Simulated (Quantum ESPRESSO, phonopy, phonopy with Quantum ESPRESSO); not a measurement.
# Be2C (Fm-3m): phonons against volume, part 8 of 8

Aim: how the vibrations of Be2C shift with volume, and the expansion that follows.

Experimental results on record:
- heat capacity C_P per formula unit 43.3 J/mol/K near room temperature (given in “High-Throughput Prediction of Finite-Temperature Properties using the Quasi-Harmonic Approximation”, 2016, arXiv:1603.06924)

Quantum ESPRESSO 7.5; DFT LDA, scalar-relativistic, plane waves, GBRV ultrasoft pseudopotentials.

So far. Step 21 (Self-consistent run, V/V0 0.97): The run ends at a pressure of 6.89 GPa. Step 22 (Born charges and dielectric tensor): The Born charges sum to zero within 0.030 e; the rest is removed before use. Acoustic frequencies in this log differ from zero by the error of the sum rule, which ph.x does not impose.

The database entry behind the starting cell differs from later determinations by our own check (0.1 to 0.3 % short, probably kX units), so it need not match the best structure at ambient conditions.

### Step 24. Lattice dynamics at this volume, V/V0 0.97

This step: DFT LDA, scalar-relativistic, plane waves, GBRV ultrasoft pseudopotentials (phonopy with Quantum ESPRESSO 4.10.0 / 7.5).

It took 14 min on 8 threads of Arm Neoverse V2, shared host.

Phonopy, LO-TO term from ph.x's tensors. Phonon branches along the path, in cm⁻¹:

```csv
point,branch 1,branch 2,branch 3,branch 4,branch 5,branch 6,branch 7,branch 8,branch 9
Γ,0,0,0,712,712,750,750,750,997
X,450,450,462,675,675,771,771,855,997
U,452,491,538,623,750,761,777,813,936
jump to K,452,491,538,623,750,761,777,813,936
Γ,0,0,0,712,712,750,750,750,997
L,451,451,658,658,667,729,729,845,851
W,421,501,616,616,678,782,782,875,885
X,450,450,462,675,675,771,771,855,997
```

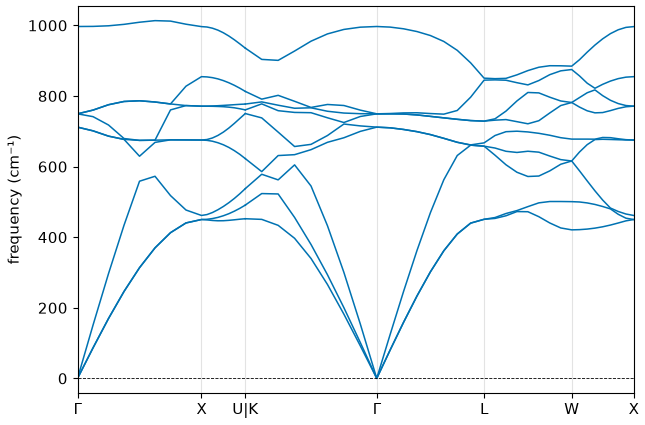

Phonon branches along the path.

No mode is imaginary beyond numerical noise along the path. The highest zone-centre mode (no LO–TO term) moved by +3.6 % for a volume change of -3.0 %.

The time given is that of the 2 pw.x runs on displaced cells behind this step.

### Step 25. Self-consistent run, V/V0 1.05

A tight ground state at this cell gives the energy of this member; its pressure is the stress at this cutoff, which can carry an offset from the finite basis.

This step: DFT LDA, scalar-relativistic, plane waves, GBRV ultrasoft pseudopotentials (Quantum ESPRESSO 7.5).

System of this step: Be2C. It takes space group Fm-3m (No. 225, cubic). Conventional cell: a = 4.339 Å, b = 4.339 Å, c = 4.339 Å, α = 90.00°, β = 90.00°, γ = 90.00°. Nearest to Be lie 4 C at 1.88 Å. C has 8 Be at 1.88 Å nearest. Farther neighbours are not listed.

The input, scf.in:

```
&CONTROL
  calculation = 'scf'
  prefix      = 'x'
  outdir      = './tmp'
  pseudo_dir  = './pseudo'
  tprnfor     = .true.
  tstress     = .true.
/
&SYSTEM
  ibrav       = 0
  nat         = 3
  ntyp        = 2
  ecutwfc     = 45.0
  ecutrho     = 270.0
  occupations = 'fixed'
  nbnd        = 8
/
&ELECTRONS
  conv_thr         = 1.0d-12
  mixing_beta      = 0.7
  electron_maxstep = 100
/
ATOMIC_SPECIES
 Be      9.0122  Be.upf
 C      12.0110  C.upf
CELL_PARAMETERS angstrom
     0.000000000    2.169743080    2.169743080
     2.169743080    0.000000000    2.169743080
     2.169743080    2.169743080    0.000000000
ATOMIC_POSITIONS crystal
 Be     0.250000000   0.250000000   0.250000000
 Be     0.750000000   0.750000000   0.750000000
 C      0.000000000   0.000000000   0.000000000
K_POINTS automatic
 12 12 12 0 0 0
```

The run is started by

```bash
$ OMP_NUM_THREADS=1 mpirun -n 8 pw.x -nk 8 -in scf.in > scf.out
```

The program printed:

```text
[banner, memory and clock lines left out]
Program PWSCF v.7.5

     Message from routine setup:
     using ibrav=0 with symmetry is DISCOURAGED, use correct ibrav instead

     G-vector sticks info

     bravais-lattice index     =            0
     lattice parameter (alat)  =       5.7986  a.u.
     unit-cell volume          =     137.8642 (a.u.)^3
     number of atoms/cell      =            3
     number of atomic types    =            2
     number of electrons       =        12.00
[...]
atom    3 type  2   force =     0.00000000    0.00000000    0.00000000

     Total force =     0.000000     Total SCF correction =     0.000000

     Computing stress (Cartesian axis) and pressure

          total   stress  (Ry/bohr**3)                   (kbar)     P=      -97.50
  -0.00066278   0.00000000   0.00000000          -97.50        0.00        0.00
   0.00000000  -0.00066278   0.00000000            0.00      -97.50        0.00
   0.00000000   0.00000000  -0.00066278            0.00        0.00      -97.50

     XML data file, charge density, pseudopotentials, collected wavefunctions
[key lines of the parts left out:]
!    total energy              =     -67.58097309 Ry
convergence has been achieved in  20 iterations
```

Wall time 2.2 s (8 MPI ranks).

The run ends at a pressure of -9.75 GPa.

### Step 26. Born charges and dielectric tensor

In a polar crystal the Born charges and ε∞ give the long-range dipole term that a finite supercell misses. They are those of this k-mesh and were not tested on a denser one; where the gap is small they converge slowly, and the LO modes with them.

The input, ph.in:

```
phonons
&INPUTPH
  prefix = 'x'
  outdir = './tmp'
  fildyn = 'x.dyn'
  tr2_ph = 1.0d-18
  epsil  = .true.
/
0.000000000 0.000000000 0.000000000
```

scf.in is that of step 25.

The run is started by

```bash
$ OMP_NUM_THREADS=1 mpirun -n 8 ph.x -nk 8 -in ph.in > ph.out
```

The program printed:

```text
[banner, memory and clock lines left out]
Program PHONON v.7.5

     ./tmp/x.save/

     IMPORTANT: XC functional enforced from input :
     Exchange-correlation= PZ
                           (   1   1   0   0   0   0   0)
     Any further DFT definition will be discarded
     Please, verify this is what you really want

     G-vector sticks info

     Reading collected, re-writing distributed wavefunctions in ./tmp/

     Number and degeneracy of irreps per q-point
       N         xq(1)         xq(2)         xq(3)   N irreps
[...]
freq (    1) =      -0.418954 [THz] =     -13.974800 [cm-1]
     freq (    2) =      -0.418954 [THz] =     -13.974800 [cm-1]
     freq (    3) =      -0.418954 [THz] =     -13.974800 [cm-1]
[...]
freq (    8) =      20.431421 [THz] =     681.518843 [cm-1]
     freq (    9) =      20.431421 [THz] =     681.518843 [cm-1]
 **************************************************************************

     Mode symmetry, O_h (m-3m)  point group:

     freq (   1-   3) =        -14.0  [cm-1]   --> T_1u G_15  G_4- I
     freq (   4-   6) =        618.0  [cm-1]   --> T_1u G_15  G_4- I
     freq (   7-   9) =        681.5  [cm-1]   --> T_2g G_25' G_5+ R
```

Wall time 26 s (8 MPI ranks).

The Born charges sum to zero within 0.029 e; the rest is removed before use. Acoustic frequencies in this log differ from zero by the error of the sum rule, which ph.x does not impose.

### Step 27. A displaced supercell

System of this step: Be2C. The cell holds 81 atoms: 54 Be and 27 C. Its edges and angles: a = 9.205 Å, b = 9.205 Å, c = 9.205 Å, α = 60.0°, β = 60.0°, γ = 60.0°. It derives from Be2C, repeated 3×3×3.

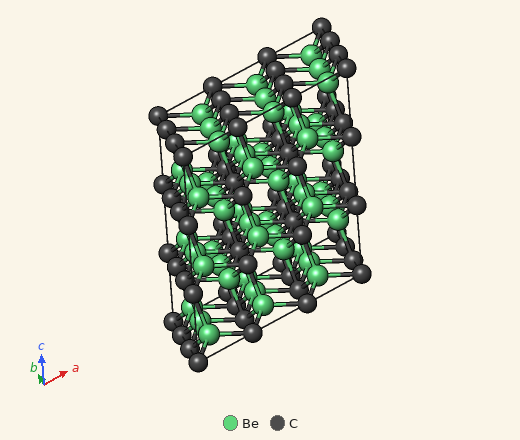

The cell of this step (beryllium green, carbon dark grey). Some periodic images of atoms are drawn too.

The input, disp-00001.in:

```
&CONTROL
  calculation = 'scf'
  prefix      = 'x'
  outdir      = './tmp'
  pseudo_dir  = './pseudo'
  tprnfor     = .true.
  disk_io     = 'none'
/
&SYSTEM
  ibrav       = 0
  nat         = 81
  ntyp        = 2
  ecutwfc     = 45.0
  ecutrho     = 270.0
  occupations = 'fixed'
  nbnd        = 164
/
&ELECTRONS
  conv_thr         = 1.0d-11
  mixing_beta      = 0.7
  electron_maxstep = 100
/
ATOMIC_SPECIES
 Be      9.0122  Be.upf
 C      12.0110  C.upf
CELL_PARAMETERS angstrom
     0.000000000    6.509229239    6.509229239
     6.509229239    0.000000000    6.509229239
     6.509229239    6.509229239    0.000000000
ATOMIC_POSITIONS crystal
 Be     0.085505962   0.083333333   0.083333333
 Be     0.416666667   0.083333333   0.083333333
 Be     0.750000000   0.083333333   0.083333333
 Be     0.083333333   0.416666667   0.083333333
 Be     0.416666667   0.416666667   0.083333333
 Be     0.750000000   0.416666667   0.083333333
 Be     0.083333333   0.750000000   0.083333333
 Be     0.416666667   0.750000000   0.083333333
 Be     0.750000000   0.750000000   0.083333333
 Be     0.083333333   0.083333333   0.416666667
 Be     0.416666667   0.083333333   0.416666667
 Be     0.750000000   0.083333333   0.416666667
 Be     0.083333333   0.416666667   0.416666667
 Be     0.416666667   0.416666667   0.416666667
 Be     0.750000000   0.416666667   0.416666667
 Be     0.083333333   0.750000000   0.416666667
 Be     0.416666667   0.750000000   0.416666667
 Be     0.750000000   0.750000000   0.416666667
 Be     0.083333333   0.083333333   0.750000000
 Be     0.416666667   0.083333333   0.750000000
 Be     0.750000000   0.083333333   0.750000000
 Be     0.083333333   0.416666667   0.750000000
 Be     0.416666667   0.416666667   0.750000000
 Be     0.750000000   0.416666667   0.750000000
 Be     0.083333333   0.750000000   0.750000000
 Be     0.416666667   0.750000000   0.750000000
 Be     0.750000000   0.750000000   0.750000000
 Be     0.250000000   0.250000000   0.250000000
 Be     0.583333333   0.250000000   0.250000000
 Be     0.916666667   0.250000000   0.250000000
 Be     0.250000000   0.583333333   0.250000000
 Be     0.583333333   0.583333333   0.250000000
 Be     0.916666667   0.583333333   0.250000000
 Be     0.250000000   0.916666667   0.250000000
 Be     0.583333333   0.916666667   0.250000000
 Be     0.916666667   0.916666667   0.250000000
 Be     0.250000000   0.250000000   0.583333333
 Be     0.583333333   0.250000000   0.583333333
 Be     0.916666667   0.250000000   0.583333333
 Be     0.250000000   0.583333333   0.583333333
 Be     0.583333333   0.583333333   0.583333333
 Be     0.916666667   0.583333333   0.583333333
 Be     0.250000000   0.916666667   0.583333333
 Be     0.583333333   0.916666667   0.583333333
 Be     0.916666667   0.916666667   0.583333333
 Be     0.250000000   0.250000000   0.916666667
 Be     0.583333333   0.250000000   0.916666667
 Be     0.916666667   0.250000000   0.916666667
 Be     0.250000000   0.583333333   0.916666667
 Be     0.583333333   0.583333333   0.916666667
 Be     0.916666667   0.583333333   0.916666667
 Be     0.250000000   0.916666667   0.916666667
 Be     0.583333333   0.916666667   0.916666667
 Be     0.916666667   0.916666667   0.916666667
 C      0.000000000   0.000000000   0.000000000
 C      0.333333333   0.000000000   0.000000000
 C      0.666666667   0.000000000   0.000000000
 C      0.000000000   0.333333333   0.000000000
 C      0.333333333   0.333333333   0.000000000
 C      0.666666667   0.333333333   0.000000000
 C      0.000000000   0.666666667   0.000000000
 C      0.333333333   0.666666667   0.000000000
 C      0.666666667   0.666666667   0.000000000
 C      0.000000000   0.000000000   0.333333333
 C      0.333333333   0.000000000   0.333333333
 C      0.666666667   0.000000000   0.333333333
 C      0.000000000   0.333333333   0.333333333
 C      0.333333333   0.333333333   0.333333333
 C      0.666666667   0.333333333   0.333333333
 C      0.000000000   0.666666667   0.333333333
 C      0.333333333   0.666666667   0.333333333
 C      0.666666667   0.666666667   0.333333333
 C      0.000000000   0.000000000   0.666666667
 C      0.333333333   0.000000000   0.666666667
 C      0.666666667   0.000000000   0.666666667
 C      0.000000000   0.333333333   0.666666667
 C      0.333333333   0.333333333   0.666666667
 C      0.666666667   0.333333333   0.666666667
 C      0.000000000   0.666666667   0.666666667
 C      0.333333333   0.666666667   0.666666667
 C      0.666666667   0.666666667   0.666666667
K_POINTS automatic
 3 3 3 0 0 0
```

The run is started by

```bash
$ OMP_NUM_THREADS=1 mpirun -n 4 pw.x -nk 4 -in disp-00001.in > disp-00001.out
```

The program printed:

```text
[banner, memory and clock lines left out]
Program PWSCF v.7.5

     Message from routine setup:
     using ibrav=0 with symmetry is DISCOURAGED, use correct ibrav instead

     G-vector sticks info

     bravais-lattice index     =            0
     lattice parameter (alat)  =      17.3958  a.u.
     unit-cell volume          =    3722.3336 (a.u.)^3
     number of atoms/cell      =           81
     number of atomic types    =            2
     number of electrons       =       324.00
     number of Kohn-Sham states=          164
     kinetic-energy cutoff     =      45.0000  Ry
     charge density cutoff     =     270.0000  Ry
     scf convergence threshold =      1.0E-11
     mixing beta               =       0.7000
     number of iterations used =            8  plain     mixing
     Exchange-correlation= SLA  PZ   NOGX NOGC
                           (   1   1   0   0   0   0   0)

     celldm(1)=  17.395761  celldm(2)=   0.000000  celldm(3)=   0.000000
     celldm(4)=   0.000000  celldm(5)=   0.000000  celldm(6)=   0.000000

     crystal axes: (cart. coord. in units of alat)
               a(1) = (   0.000000   0.707107   0.707107 )
               a(2) = (   0.707107   0.000000   0.707107 )
               a(3) = (   0.707107   0.707107   0.000000 )

     reciprocal axes: (cart. coord. in units 2 pi/alat)
               b(1) = ( -0.707107  0.707107  0.707107 )
               b(2) = (  0.707107 -0.707107  0.707107 )
               b(3) = (  0.707107  0.707107 -0.707107 )

     PseudoPot. # 1 for Be read from file:
     ./pseudo/Be.upf
     Pseudo is Ultrasoft, Zval =  4.0
     Using radial grid of  769 points,  6 beta functions with:
                l(1) =   0
                l(2) =   0
                l(3) =   0
[...]
Q(r) pseudized with 10 coefficients,  rinner =    1.000   1.000   1.000
                                                       1.000   1.000

     PseudoPot. # 2 for C  read from file:
     ./pseudo/C.upf
     Pseudo is Ultrasoft + core correction, Zval =  4.0
     Using radial grid of  721 points,  4 beta functions with:
[...]
l(3) =   1
                l(4) =   1
     Q(r) pseudized with  8 coefficients,  rinner =    1.100   1.100   1.100

     atomic species   valence    mass     pseudopotential
     Be                4.00     9.01220     Be( 1.00)
     C                 4.00    12.01100     C ( 1.00)

      2 Sym. Ops. (no inversion) found

   Cartesian axes

     site n.     atom                  positions (alat units)
         1        Be     tau(   1) = (   0.1178511   0.1193874   0.1193874  )
         2        Be     tau(   2) = (   0.1178511   0.3535534   0.3535534  )
         3        Be     tau(   3) = (   0.1178511   0.5892557   0.5892557  )
[...]
53        Be     tau(  53) = (   1.2963624   1.0606602   1.0606602  )
        54        Be     tau(  54) = (   1.2963624   1.2963624   1.2963624  )
        55        C      tau(  55) = (   0.0000000   0.0000000   0.0000000  )
        56        C      tau(  56) = (   0.0000000   0.2357023   0.2357023  )
        57        C      tau(  57) = (   0.0000000   0.4714045   0.4714045  )
[...]
80        C      tau(  80) = (   0.9428090   0.7071068   0.7071068  )
        81        C      tau(  81) = (   0.9428090   0.9428090   0.9428090  )

     number of k points=    10
                       cart. coord. in units 2pi/alat
        k(    1) = (   0.0000000   0.0000000   0.0000000), wk =   0.0740741
        k(    2) = (   0.2357023   0.2357023  -0.2357023), wk =   0.2962963
        k(    3) = (   0.4714045   0.0000000  -0.0000000), wk =   0.1481481
[...]
k(    9) = (  -0.4714045   0.0000000  -0.4714045), wk =   0.2962963
        k(   10) = (   0.4714045   0.0000000  -0.4714045), wk =   0.2962963

     Dense  grid:   279345 G-vectors     FFT dimensions: (  96,  96,  96)

     Smooth grid:   151669 G-vectors     FFT dimensions: (  75,  75,  75)

     Initial potential from superposition of free atoms

     starting charge     323.9907, renormalised to     324.0000
     Starting wfcs are  378 randomized atomic wfcs

     per-process dynamical memory:   641.8 Mb

     Self-consistent Calculation

     iteration #  1     ecut=    45.00 Ry     beta= 0.70
     Davidson diagonalization with overlap
     ethr =  1.00E-02,  avg # of iterations =  2.0

     total energy              =   -1821.87894081 Ry
     estimated scf accuracy    <       7.40369972 Ry

     iteration #  2     ecut=    45.00 Ry     beta= 0.70
     Davidson diagonalization with overlap
     ethr =  2.29E-03,  avg # of iterations =  2.9

     total energy              =   -1824.29908425 Ry
     estimated scf accuracy    <       2.89441911 Ry

     iteration #  3     ecut=    45.00 Ry     beta= 0.70
     Davidson diagonalization with overlap
     ethr =  8.93E-04,  avg # of iterations =  2.0

     total energy              =   -1824.64499799 Ry
     estimated scf accuracy    <       0.06893765 Ry

[...]
c_bands:  1 eigenvalues not converged
[...]
ethr =  2.97E-11,  avg # of iterations =  2.0

     total energy              =   -1824.68579827 Ry
     estimated scf accuracy    <       0.00000002 Ry

     iteration # 13     ecut=    45.00 Ry     beta= 0.70
     Davidson diagonalization with overlap
     ethr =  5.00E-12,  avg # of iterations =  3.1

     total energy              =   -1824.68579828 Ry
     estimated scf accuracy    <          6.9E-10 Ry

     iteration # 14     ecut=    45.00 Ry     beta= 0.70
     Davidson diagonalization with overlap
```

Wall time 13 min (4 MPI ranks).

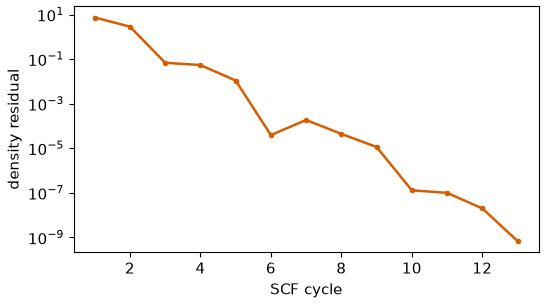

Residual by cycle in this run.

The run was cut off at its time limit.

After 13 cycles the residual stands at 6.9e-10.

### Step 28. Mode Grüneisen parameters

This step: DFT LDA, scalar-relativistic, plane waves, GBRV ultrasoft pseudopotentials (phonopy 4.10.0).

Numbers from this step:

```yaml
share_of_modes_with_a_negative_grueneisen_parameter: 0
```

Mean Grüneisen, by row:

```csv
T (K),heat-capacity-weighted mean,root mean square
50,1.055,1.09
100,1.188,1.231
200,1.247,1.282
300,1.249,1.282
500,1.245,1.277
800,1.243,1.274
```

The mean mode Grueneisen parameter by wavenumber:

```csv
wavenumber (cm⁻¹),mean mode Grueneisen parameter
16,-
115,1.04
214,1.02
345,1.14
444,1.2
542,1.27
641,1.16
773,1.21
871,0.993
970,0.955
```

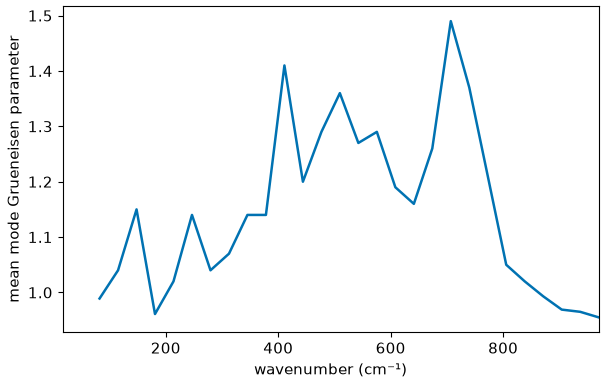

Mean mode Grueneisen parameter against wavenumber.

Volume series, by row:

```csv
V/V0,V (Å³/atom),pressure (GPa),E - E0 (meV/atom),gap (eV),zero-point energy (meV/atom),lowest on the path (cm⁻¹),highest at Gamma without the LO-TO term (cm⁻¹)
0.97,6.291,6.89,4.348,1.22,123.5,0.1,749.5
0.985,6.388,3.3,1.14,1.212,121.2,0.1,736.1
1,6.486,-0.056,0,1.204,119,0.1,723.1
1.015,6.583,-3.194,0.847,1.197,116.8,0.1,710.5
1.03,6.68,-6.132,3.571,1.189,114.7,0.1,697.9
```

The optical frequency at Gamma without the LO-TO term by V/V0:

```csv
V/V0,mode 4 (cm⁻¹),mode 7 (cm⁻¹)
0.9700,712,749
0.9850,694,736
1.0000,676,723
1.0150,658,711
1.0300,641,698
```

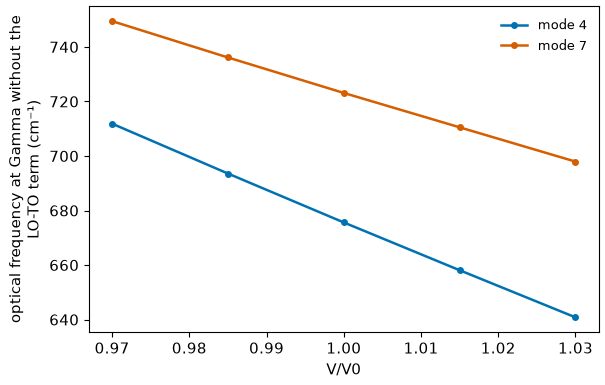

Optical frequency at Gamma without the LO-TO term against V/V0.

Grüneisen at points, by row:

```csv
point,branch,frequency (cm⁻¹),mode Grüneisen parameter
Γ,4,675.6,1.75
Γ,6,723.1,1.18
Γ,9,965.9,1.04
X,1,427.3,1.74
X,3,439.1,1.67
X,4,660.8,0.76
X,6,732.4,1.69
X,8,828.4,1.03
X,9,972.3,0.81
U,1,430.6,1.66
U,2,467.5,1.64
U,3,514.6,1.47
U,4,610,0.7
U,5,721.4,1.59
U,6,738.1,0.73
U,7,738.8,1.68
U,8,786.2,1.1
U,9,909.4,0.93
K,1,430.6,1.66
K,2,467.5,1.64
K,3,514.6,1.47
K,4,610,0.7
K,5,721.4,1.59
K,6,738.1,0.73
K,7,738.8,1.68
K,8,786.2,1.1
K,9,909.4,0.93
L,1,443.3,0.55
L,3,633.7,1.24
L,5,637,1.56
L,6,689.9,1.84
L,8,824.1,0.81
L,9,826.7,0.93
W,1,397.5,1.92
W,2,478.8,1.49
W,3,592.6,1.32
W,5,657.9,1.03
W,6,753.6,1.18
W,8,842.5,1.23
W,9,860.2,0.92
```

The printed pressures lie 0.21 GPa below −dE/dV of the same runs on average, in a series that spans 13 GPa: energy and stress disagree, as they do when the basis is incomplete, so the pressures are not converged.

### Step 29. Free-energy fit

Table of energy (each curve on its own zero) by volume; values in meV/atom:

```csv
volume (Å³/atom),static,F at 0 K,F at 300 K,F at 1300 K
6.291,4.35,8.8,9.29,17.4
6.388,1.14,3.32,3.58,7.68
6.486,0,-0.04,-0.03,0.01
6.583,0.85,-1.37,-1.61,-5.65
6.680,3.57,-0.81,-1.33,-9.57
```

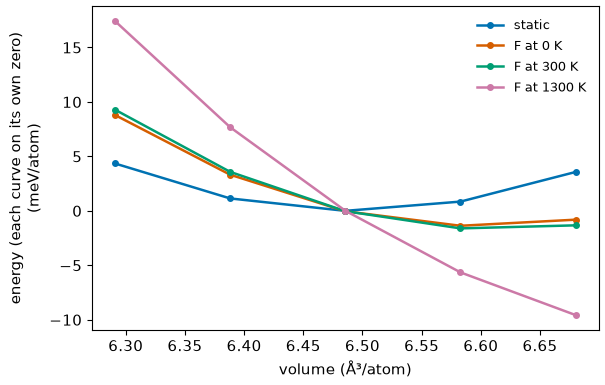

Energy (each curve on its own zero), plotted against volume.

Phonopy-qha, vinet fit of F(V) at each temperature; no electronic free energy. Qha vinet, by row:

```csv
T (K),fitted volume (Å³/atom),alpha_V (1e-6/K),B_T (GPa),C_P (J/mol-atom/K),Grueneisen
75,6.602,0.59,210.2,0.351,1.469
100,6.602,1.58,210.2,0.976,1.369
125,6.602,3.21,210.1,2.015,1.331
150,6.603,5.36,209.9,3.394,1.316
175,6.604,7.85,209.6,4.989,1.309
200,6.606,10.46,209.2,6.667,1.306
225,6.607,13.06,208.7,8.33,1.304
250,6.61,15.54,208.2,9.915,1.303
275,6.613,17.85,207.6,11.38,1.303
```

The volume expansion coefficient, phonopy-qha, Vinet by temperature:

```csv
temperature (K),"volume expansion coefficient, phonopy-qha, Vinet (1e-6/K)"
75.0,0.59
100.0,1.58
125.0,3.21
150.0,5.36
175.0,7.85
200.0,10.5
225.0,13.1
250.0,15.5
275.0,17.9
```

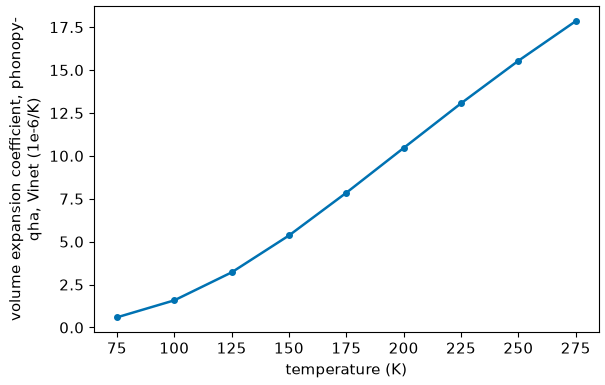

Volume expansion coefficient, phonopy-qha, Vinet against temperature.

### Step 30. Results

* mean mode Grüneisen parameter at 300 K: 1.25

In words: From the first temperature shown only one computed volume lies above the fitted minimum, so the fit rests on its edge. The table stops at 275 K because beyond it the fitted volume comes within 1 % of the largest computed cell, where the fit loses its support. The heat-capacity-weighted Grüneisen parameter goes from 1.05 at 50 K to 1.24 at 800 K. Weighting γ by the density of states and each mode's heat capacity at 300 K, modes below 330 cm⁻¹ give about 5 % of the sum of γC that drives the expansion, those up to 670 cm⁻¹ 59 % and the rest 35 %. Among the labelled points γ is largest for branch 1 at W (398 cm⁻¹, 1.9) and smallest for branch 1 at L (443 cm⁻¹, 0.55). The printed pressures lie 0.21 GPa below −dE/dV of the same runs on average, in a series that spans 13 GPa: energy and stress disagree, as they do when the basis is incomplete, so the pressures are not converged. The supercell is 7.3 Å across at its narrowest and was not tested against a larger one: only its own wavevectors are exact, and acoustic branches between them, with the entropy at low temperature, can be off.

[Logs are printed without paths, hosts, clocks, repeated set-up lines and the standing remarks that a program may print on its own settings, such as how far it seeks lower states.]

[Hosts, paths, dates, database ids (printed as entryN), source tags and the programs' standing remarks are cut or masked in the printed files.]

[A step with changed settings may run another functional than the one named; its input shows which.]

[Of the runs on displaced cells, only some may be shown.]
